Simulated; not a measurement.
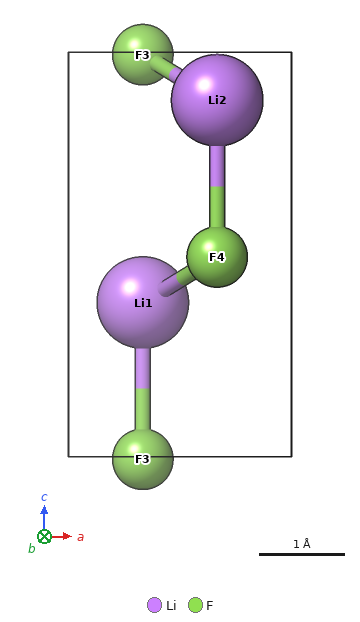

The structure as given in the input (ball-and-stick view of the cell of the calculation, along the b axis; atoms are numbered from 1 in the order of the input). Near neighbours in the crystal (not all of them lie inside the picture): Li has 4 F at 1.85 to 1.86 Å; F has 4 Li at 1.85 to 1.86 Å.

# Single-point calculation, with input and output: LiF (charge −0.5)

LiF (P6₃mc, 4 atoms in the cell, total charge −0.5), computed with DFT PBEsol, scalar-relativistic, plane waves, PAW, no spin polarisation.

The structure derives from a Materials Project entry. Figures and captions count atoms from 1; the log counts them from 0 in places.

Input:
```yaml
crystal:
  lattice:
    - [3.0609398175, 0.0, 0.0]
    - [-1.5304699087, 2.6508516414, 0.0]
    - [0.0, 0.0, 4.80732457]
  atoms:
    - { symbol: Li, position: [0.33333333, 0.66666667, 0.38115426] }
    - { symbol: Li, position: [0.66666667, 0.33333333, 0.88115426] }
    - { symbol: F, position: [0.33333333, 0.66666667, 0.99384374] }
    - { symbol: F, position: [0.66666667, 0.33333333, 0.49384374] }
total_charge: -0.5
basis:
  ecutwfc: 420
  fft_grid_basis: typed
kpoints:
  mp_grid: { grid: [12, 12, 6] }
hamiltonian:
  xc: pbesol
  pseudopotentials: { kind: paw }
scf:
  occupations: { method: gaussian, width: 0.05 }
output:
  forces: true
  stress: true
  eigenvalues: true
  bader: true
  write_density: true
  volumetric_format: npy
```

Run on 1 thread of Arm Neoverse N1, 98 GiB of memory available, shared host.

Launch command:
```bash
dft run input.yaml --threads 1 --pin off --max-ram 2560MiB --backend cpu --events-out ev --progress --plain --runs-dir out
```

The program's output:
```
Engine: dft, aarch64-unknown-linux-gnu
Pseudopotentials: kind: paw
Pseudopotential: Li, paw, valence charge 3, recommended cutoff 420 eV (normal), Li.paw
Pseudopotential: F, paw, valence charge 7, recommended cutoff 420 eV (normal), F.paw
Functional definition: PBEsol
  exchange = pbesol_x
  correlation = pbesol_c
Crystal: 4 atoms, lattice volume = 39.007 Å³
Basis set: ecut = 420 eV, 761 PW (Γ), exchange–correlation on 48×48×72 points (8 copies of the dense FFT grid, shifted against one another)
Bands: 15, of which v1, the nominal top of the filled ones, is band 10 counted from 1 (9 counted from 0)
Symmetry: 12 space group operations
Space group: P63mc (ITA 186), of the structure as read, at distance tolerance 3.4e-5 Å
k-points: 76 of 864 (time reversal used)
Non-local potential: Li, projectors of the file, l = 0: 3, l = 1: 2, l = 2: 1
Non-local potential: F, projectors of the file, l = 0: 2, l = 1: 2, l = 2: 1
PAW form: soft (Blöchl's): semilocal exchange-correlation on the pseudo side does not see the compensation charge
PAW frozen core: F, regenerated for the run's functional, and the local potential with it (the file was generated under x = pbe(κ = 0.804, μ = 0.2195149727645171), c = pbe(β = 0.06672455060314922))
PAW one-centre angular grid: Li, 110 points (default); XC on 64 Gauss nodes
PAW one-centre angular grid: F, 110 points (default); XC on 64 Gauss nodes
Initial density: superposition of atomic densities (neutral atoms scaled as one to the charged cell's electrons: chi_scale 0, normalization atom), corrected by the library's trained network
Initial wavefunctions: pseudopotential atomic-orbital guess
Functional: x = pbesol(κ = 0.804, μ = 0.12345679012345678), c = pbesol(β = 0.046)
SCF iter   1: F=—  HF=-2009.912803 eV  |F-HF|=—  |Δ(HF+E_count)|=         —  Δρ=1.05e-1  dr2=3.04e0  ethr=1.77e-3  ⟨swp⟩=5.4  Hψ=5803  notcnv=0
preconditioner: auto → LDOS  [metal: Δε(μ)=0.014 eV  Ē_g=13.823 eV  σ=0.050 eV  W_gap=0.15  n_scr=8 (ndim 8)  ℏωp=21.0 eV  f_vac=0.077  D(μ)=0.94/eV (n_scr^D=2)  β→1.0]
SCF iter   2: F=—  HF=-2009.053260 eV  |F-HF|=—  |Δ(HF+E_count)|=   8.60e-1  Δρ=2.51e-2  dr2=1.03e-1  ethr=1.77e-3  ⟨swp⟩=2.2  Hψ=2703  notcnv=0  defer=50
SCF iter   3: F=—  HF=-2009.136965 eV  |F-HF|=—  |Δ(HF+E_count)|=   8.37e-2  Δρ=1.10e-2  dr2=3.08e-2  ethr=5.05e-4  ⟨swp⟩=2.0  Hψ=2158  notcnv=0  defer=50
SCF iter   4: F=—  HF=-2009.138616 eV  |F-HF|=—  |Δ(HF+E_count)|=   1.65e-3  Δρ=3.96e-3  dr2=5.14e-3  ethr=1.50e-4  ⟨swp⟩=2.9  Hψ=1905  notcnv=0  defer=50
SCF iter   5: F=—  HF=-2009.137634 eV  |F-HF|=—  |Δ(HF+E_count)|=   9.82e-4  Δρ=7.79e-4  dr2=2.00e-4  ethr=2.51e-5  ⟨swp⟩=2.2  Hψ=1467  notcnv=0  defer=50
SCF iter   6: F=—  HF=-2009.137589 eV  |F-HF|=—  |Δ(HF+E_count)|=   4.48e-5  Δρ=9.17e-5  dr2=2.28e-6  ethr=9.77e-7  ⟨swp⟩=2.0  Hψ=1466  notcnv=0  defer=50
SCF iter   7: F=—  HF=-2009.137620 eV  |F-HF|=—  |Δ(HF+E_count)|=   3.06e-5  Δρ=9.78e-6  dr2=1.58e-8  ethr=4.88e-10  ⟨swp⟩=4.9  Hψ=5004  notcnv=0
SCF iter   8: F=-2009.137620 eV  HF=-2009.137620 eV  |F-HF|=1.14e-11  |Δ(HF+E_count)|=   1.17e-8  Δρ=1.57e-6  dr2=5.65e-10  ethr=7.69e-11  ⟨swp⟩=1.8  Hψ=3361  notcnv=0
SCF 1 converged in 8 iterations: F = -2009.137620 eV  dr2 = 5.65e-10
  greatest PAW one-centre occupation: 1.000 electrons in one spin orbital (limit 2), on the Li atom at site 1 (counted from 0), in its partial waves of l = 0
```

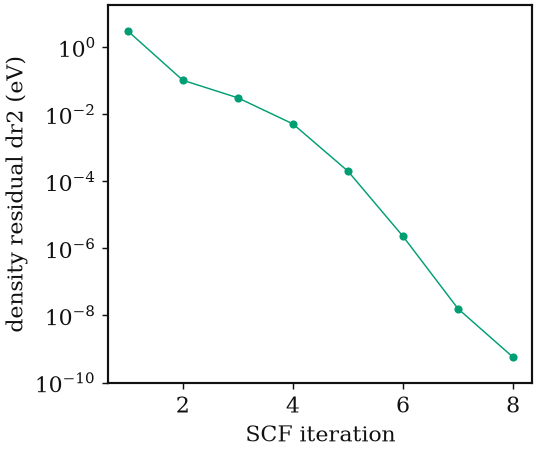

Convergence of the self-consistent field: density residual dr2 against the SCF iteration. The residual falls at every step.

```
SCF converged after 8 iterations
Free energy (F): -2009.137620 eV
Harris-Foulkes:  -2009.137620 eV  (|F-HF|=1.14e-11)
Internal energy: -2009.136279 eV  (E = F + TS)
E sigma→0 (E₀):  -2009.136949 eV
Entropy (-TS):   -0.001341 eV (-0.335 meV/atom)
Fermi energy:    8.133077 eV
--- Per-component energies (eV) ---
  E_band       = -262.781540
  E_kinetic    = 466.949243
  E_local      = -1458.877222  (includes V_loc(G=0)·N_el)
  E_nonlocal   = 82.257432
  E_hartree    = 520.477914
  E_xc         = -184.337992
  E_vxc        = -238.101436  (∫ρ·V_xc dr)
  E_paw        = -427.420679  (= ΣΔE_a)
  E_vpaw       = -155.969888  (= ΣTr[D̂ρ^β])
  E_aug_tail   = 0.003884  (compensation charges beyond the density's cutoff)
  E_ewald      = -1008.273745
  E_core_change = 0.084885  (= ΣΔE_core)
  E_smearing   = -0.001341  (= −TS)
  E_closure    = 0.000000  (closes the sum)
  E_deformation_potential = -6.517678  (in the stress; not in F)
  Σ components = -2009.137620   (vs F -2009.137620, Δ=0.00e0)
--- Forces (eV/Å), atoms counted from 1 ---
  atom   1  Li     0.00000000    -0.00000000    -0.01027182
  atom   2  Li    -0.00000000     0.00000000    -0.01027182
  atom   3  F     -0.00000000     0.00000000     0.01025416
  atom   4  F     -0.00000000    -0.00000000     0.01025416
  max |Σ_I F_I| component: 3.53e-5 eV/Å
--- Stress (GPa, compression-positive) ---
       -0.511141       0.000000       0.000000
        0.000000      -0.511141      -0.000000
        0.000000       0.000000      -1.367216
  P = ⅓ Tr σ = -0.7965 GPa (-7.965 kbar)
--- Band table (eV; the first three rows and the last of 76) ---
  k-point 0: bands = ["-40.6580", "-40.6094", "-20.3296", "-20.0803", "-3.3162", "-1.4554", "-1.4554", "-1.1219", "-1.1219", "-0.9746", "6.2418", "10.6382", "13.8653", "17.3321", "17.3321"]
  k-point 1: bands = ["-40.6548", "-40.6127", "-20.3144", "-20.0986", "-3.1751", "-1.4331", "-1.4331", "-1.1553", "-1.1445", "-1.1445", "6.4677", "10.1164", "14.3473", "17.3403", "17.3403"]
  k-point 2: bands = ["-40.6458", "-40.6215", "-20.2718", "-20.1474", "-2.7823", "-1.6240", "-1.3723", "-1.3723", "-1.2056", "-1.2056", "7.0927", "9.0765", "15.2846", "17.3290", "17.4139"]
  k-point 75: bands = ["-40.6032", "-40.6032", "-20.1025", "-20.1025", "-2.6579", "-2.6579", "-2.3797", "-2.3797", "-1.3644", "-1.3644", "10.9261", "10.9261", "12.1290", "12.1290", "17.3629"]
--- Bader charges: 4 sites ---
  site symbol  charge [e]  shift [e]
     0     Li      0.8712     0.0010
     1     Li      0.8712     0.0010
     2      F     -1.1212     0.0010
     3      F     -1.1212     0.0010
  estimated error of the sums over rays = 1.6e-4 e
```

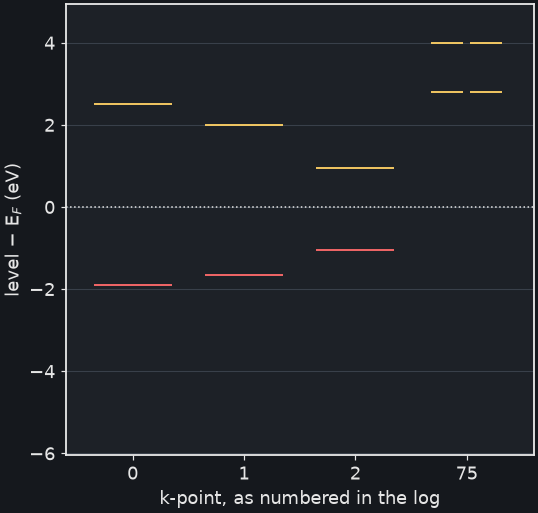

Kohn–Sham levels near the Fermi level (dotted) at the few k-points that the log prints; levels within 0.02 eV of each other stand side by side. The system is metallic on the full mesh.

Key numbers:

- outcome: converged
- space group (tolerance 0.01 Å): P6₃mc (186)
- electrons treated: 20.500
- free energy: −2009.1376 eV
- Fermi energy: 8.133 eV
- gap on the k-point mesh: none (metallic)
- pressure: −0.80 GPa
- largest force (length of the vector): 0.010 eV/Å
- wall time: 38 s
- peak memory: 0.32 GiB
